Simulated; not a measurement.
# The crystal structure of CsI

CsI (space group Fm3̄m, No. 225), with a = 7.638 Å. Cell and atoms were relaxed with PBEsol.

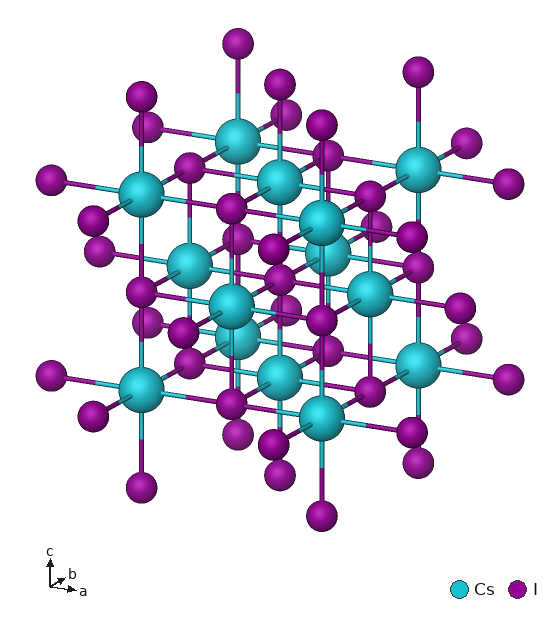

Atoms beyond the cell are drawn where they complete the neighbours of those inside.

**How many I atoms surround each Cs, and how are they arranged?** Six I, at the corners of a regular octahedron, 3.82 Å away.

**And seen from I: to which atoms is it bound?** To six Cs.

**Which formula do these two numbers give?** Each Cs has 6 bonds to I and each I has 6 to Cs, so there is 6/6 = 1 I for each Cs: CsI.

CsI normally takes another structure (Pm3̄m).

Measured cost: 2.1 s on 4 threads of Arm Neoverse V2, shared host (cell relaxation, PBEsol, CsI, 2 atoms, k-mesh 4×4×4, cutoff 420 eV).
